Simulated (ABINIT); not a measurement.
# Quasiparticle gap of Ca2FeH6 (Fm-3m) in ABINIT, part 3 of 3

Wanted: ground state, empty states, screening and self-energy for Ca2FeH6 (Fm-3m).

ABINIT 10.8.3.22 (patched build); LDA and many-body steps on it, plane waves. Known limits of the many-body steps: not at the basis limit; no spin polarisation; d states lean on the start; coarse k mesh.

So far. Step 4 (Empty states on the mesh, 2×2×2 mesh, 173 bands): On this mesh the gap is 1.215 eV. Step 5 (Screening, 2×2×2 mesh, 159 bands, screening to 176.9 eV): Local fields lower ε∞ by 15 %. On a Γ-centred mesh this coarse the value itself is usually too large, while a short band sum pulls it down.

### Step 6. Self-energy, 2×2×2 mesh, 159 bands, screening to 176.9 eV

The self-energy is evaluated for the states that the input lists, and the levels follow from it, in one-shot runs by the linearised quasiparticle equation.

This step: G0W0 on LDA, plane waves, norm-conserving pseudopotentials.

run.abi

```
acell 3*1.0 Angstrom
rprim 
  0.000000000000 3.496077550000 3.496077550000
  3.496077550000 0.000000000000 3.496077550000
  3.496077550000 3.496077550000 0.000000000000
ntypat 3
znucl 20 26 1
natom 9
typat 1 1 2 3 3 3 3 3 3
xred 
  0.250000000000 0.250000000000 0.250000000000
  0.750000000000 0.750000000000 0.750000000000
  0.000000000000 0.000000000000 0.000000000000
  0.771967350000 0.228032650000 0.228032650000
  0.228032650000 0.771967350000 0.771967350000
  0.228032650000 0.771967350000 0.228032650000
  0.771967350000 0.228032650000 0.771967350000
  0.228032650000 0.228032650000 0.771967350000
  0.771967350000 0.771967350000 0.228032650000
pp_dirpath "pseudos"
pseudos "Ca.upf, Fe.upf, H.upf"
ecut 39
ngkpt 2 2 2
nshiftk 1
shiftk 0 0 0
kptopt 1
chksymbreak 0
istwfk *1
occopt 1
irdwfk 1
optdriver 4
nband 159
gwcalctyp 0
ecutsigx 39
symsigma 1
nkptgw 2
kptgw 
  0.5000000000 0.5000000000 0.0000000000
  0.0000000000 0.0000000000 0.0000000000
bdgw 
  20 23
  19 23
ecuteps 6.5
irdscr 1
ppmodel 1
indata_prefix "in"
outdata_prefix "out"
tmpdata_prefix "tmp"
```

Launch:

```console
$ abinit run.abi > log
```

Numbers of over 12 decimals in the logs are rounded to 6 here.

Log:

```text
.Version 10.8.3.22 of ABINIT. v10.8.2 released Aug 2026.

 Symmetries : space group Fm -3 m (#225); Bravais cF (face-center cubic)
[... echo of the input left out ...]
== DATASET  1 ==================================================================
-   mpi_nproc: 1, omp_nthreads: -1 (-1 if OMP is not activated)

--- !DatasetInfo
iteration_state: {dtset: 1, }
dimensions: {natom: 9, nkpt: 3, mband: 159, nsppol: 1, nspinor: 1, nspden: 1, mpw: 6754, }
cutoff_energies: {ecut:  39.0, pawecutdg:  -1.0, }
electrons: {nelect:   4.20000000E+01, charge:   0.00000000E+00, occopt:   1.00000000E+00, tsmear:   1.00000000E-02, }

 SIGMA: Calculation of the GW corrections

 Based on a program developped by R.W. Godby, V. Olevano, G. Onida, and L. Reining.
 Incorporated in ABINIT by V. Olevano, G.-M. Rignanese, and M. Torrent.
.Using double precision arithmetic ; gwpc =  8

[... cell and pseudopotentials left out ...]
--------------------------------------------------------------------------------

 ==== K-mesh for the wavefunctions ====
 Number of points in the irreducible wedge :     3
[... list of points left out ...]
 Together with 48 symmetry operations and time-reversal symmetry
 yields     8 points in the full Brillouin Zone.

 ==== Q-mesh for screening function ====
 Number of points in the irreducible wedge :     3
[... list of points left out ...]
 Together with 48 symmetry operations and time-reversal symmetry
 yields     8 points in the full Brillouin Zone.

 vcoul_init : cutoff-mode = AUXILIARY_FUNCTION
 q-points for optical limit:   1
     1)      0.000010    0.000020    0.000030
 setmesh: FFT mesh size selected  =    54x   54x   54
          total number of points  =       157464

 Number of electrons calculated from density =   42.0000; Expected =   42.0000
 average of density, n =  0.072825
 r_s =    1.4855
 omega_plasma =   26.0313 [eV]

 === KS Band Gaps ===
  >>>> For spin  1
   Minimum direct gap =   1.2148 [eV], located at k-point      :   0.5000  0.5000  0.0000
   Fundamental gap    =   1.2148 [eV], Top of valence bands at :   0.5000  0.5000  0.0000
                                       Bottom of conduction at :   0.5000  0.5000  0.0000
 SIGMA fundamental parameters:
 PLASMON POLE MODEL  1
 number of plane-waves for SigmaX                 6735
 number of plane-waves for SigmaC and W            459
 number of plane-waves for wavefunctions          6735
 number of bands                                   159
 number of independent spin polarizations            1
 number of spinorial components                      1
 number of k-points in IBZ                           3
 number of q-points in IBZ                           3
 number of symmetry operations                      48
 number of k-points in BZ                            8
 number of q-points in BZ                            8
 number of frequencies for dSigma/dE                 9
 frequency step for dSigma/dE [eV]                0.25
 number of omega for Sigma on real axis              0
 max omega for Sigma on real axis  [eV]           0.00
 zcut for avoiding poles [eV]                     0.10

 EPSILON^-1 parameters (SCR file):
 dimension of the eps^-1 matrix on file            459
 dimension of the eps^-1 matrix used               459
 number of plane-waves for wavefunctions          6735
 number of bands                                   159
 number of q-points in IBZ                           3
 number of frequencies                               2
 number of real frequencies                          1
 number of imag frequencies                          1

 matrix elements of self-energy operator (all in [eV])

 Perturbative Calculation

--- !SelfEnergy_ee
iteration_state: {dtset: 1, }
kpoint     : [   0.500,    0.500,    0.000, ]
spin       : 1
KS_gap     :    1.215
QP_gap     :    2.283
Delta_QP_KS:    1.068
data: !SigmaeeData |
     Band     E0 <VxcDFT>   SigX SigC(E0)      Z dSigC/dE  Sig(E)    E-E0       E
       20   4.782 -24.523 -29.139   5.446   0.724  -0.381 -23.922   0.601   5.383
       21   4.782 -24.523 -29.139   5.446   0.724  -0.381 -23.922   0.601   5.383
       22   5.997 -20.625 -14.561  -3.889   0.767  -0.303 -18.956   1.669   7.665
       23   7.631 -12.800  -6.297  -4.306   0.819  -0.221 -11.001   1.799   9.430

--- !SelfEnergy_ee
iteration_state: {dtset: 1, }
kpoint     : [   0.000,    0.000,    0.000, ]
spin       : 1
KS_gap     :    2.759
QP_gap     :    4.101
Delta_QP_KS:    1.342
data: !SigmaeeData |
     Band     E0 <VxcDFT>   SigX SigC(E0)      Z dSigC/dE  Sig(E)    E-E0       E
       19   4.716 -24.137 -28.835   5.426   0.725  -0.379 -23.609   0.528   5.245
       20   4.716 -24.137 -28.835   5.426   0.725  -0.379 -23.609   0.528   5.245
       21   4.716 -24.137 -28.835   5.426   0.725  -0.379 -23.609   0.528   5.245
       22   7.475 -19.325 -12.293  -4.598   0.768  -0.301 -17.455   1.870   9.345
       23   7.475 -19.325 -12.293  -4.598   0.768  -0.301 -17.455   1.870   9.345

== END DATASET(S) ==============================================================
================================================================================

 -outvars: echo values of variables after computation  --------
           etotal      0.0000000000E+00
            nband         159
             nkpt           3
          spgroup         225
 [... the other variables as echoed above ...]

 Calculation completed.
```

Wall time 55 s (1 MPI rank of Arm Neoverse V1, shared host); peak memory 0.67 GiB.

This step gave:

* G0W0 gap on the points computed: 2.282 eV
* starting gap on the mesh: 1.215 eV
* k of the valence top: 0.5, 0.5, 0
* k of the conduction bottom: 0.5, 0.5, 0
* Z at the valence top: 0.724
* Z at the conduction bottom: 0.767
* least direct G0W0 gap on the computed points: 2.282 eV

The gap on the mesh goes from 1.21 eV to 2.28 eV, a correction of +1.07 eV.

Limits: finite bands, cutoff and mesh; no spin polarisation; d states lean on the start; coarse k mesh. v1 is the top filled band, c1 the lowest empty one. Levels before and after the correction, in eV, zero at the valence-band top of each column:

```
           conduction bottom  valence top
Kohn-Sham               1.21         0.00
     G0W0               2.28         0.00
```

```
                       level  energy (eV)
Kohn-Sham  (0.5 0.5 0) v2-v1        0.000
Kohn-Sham     (0.5 0.5 0) c1        1.215
Kohn-Sham     (0.5 0.5 0) c2        2.849
     G0W0  (0.5 0.5 0) v2-v1        0.000
     G0W0     (0.5 0.5 0) c1        2.282
     G0W0     (0.5 0.5 0) c2        4.047
```

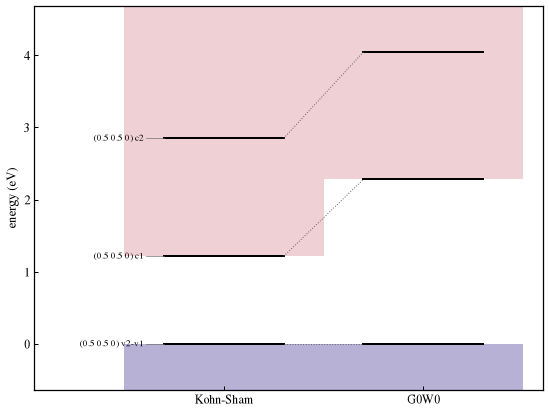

Levels before and after the correction. Shaded: valence and conduction bands.

### Step 7. Where the time went

Times are wall times on 1 MPI rank of Arm Neoverse V1, shared host, good to a factor of about two.

```
                          step     time  share  memory (GiB)
                  ground state  2.8 min   28 %          0.13
bands along the symmetry lines    3 min   29 %          0.14
      empty states on the mesh  2.1 min   21 %          0.13
                     screening     79 s   13 %          0.66
                   self-energy     55 s    9 %          0.67
```

### Step 8. Outcome

```json
{
 "LDA gap": "1.21 eV, indirect (only 9 meV under the direct gap)",
 "G0W0 gap on the mesh": "2.28 eV",
 "GW settings": "2×2×2 mesh, 159 bands, screening to 176.9 eV, Godby-Needs plasmon pole",
 "known limits": "not at the basis limit; no spin polarisation; d states lean on the start; coarse k mesh"
}
```

**Reading.** G0W0 moves the gap on the mesh from 1.21 eV to 2.28 eV (+1.07 eV), with Z of 0.72 and 0.77 at the edges. Local fields lower the RPA ε∞ on this mesh from 5.94 to 5.06; a Γ-centred mesh this coarse tends to raise both, most where the direct gap is narrow, while a short band sum lowers them. Only 2 of the mesh's irreducible points were corrected, so a valley elsewhere could overtake. Bands and cutoff are finite, so the gap is not at the basis limit. The miss can reach some tenths of an eV and take either sign; the mesh is an error of its own. In the G0W0 run levels were corrected at 2 k points alone, so a gap called «on the mesh» is the least over those, and an edge elsewhere would be missed. The 2×2×2 mesh is coarse for this cell, which bears on the long-range parts of exchange and screening. The runs have no spin polarisation. For a closed low-spin shell that is the natural state; where a d or f shell is open it is a constraint, and the gap is then not the crystal's own. With d states at the gap, one-shot GW leans hard on its start.

[Paths, hosts, dates, memory and timing lines, banners, echoed tables and standing remarks are left out of the program output.]

[Logs are printed without paths, hosts, clocks, repeated set-up lines and the standing remarks that a program may print on its own settings, such as how far it seeks lower states.]

[Runs of the session that timed out or met a known fault of the program may be left out.]

[Hosts, paths, dates, database ids (printed as entryN), source tags and the programs' standing remarks are cut or masked in the printed files.]

[G0W0 gaps are taken among the corrected bands and points alone; a level outside them can change the order at an edge.]

[Where the unnamed code stands beside ABINIT at settings called matched, ABINIT's density can come from a denser mesh and the files from another edition; pairs whose starting gaps differed by over 0.03 eV were left out, so agreement reads better than it is.]
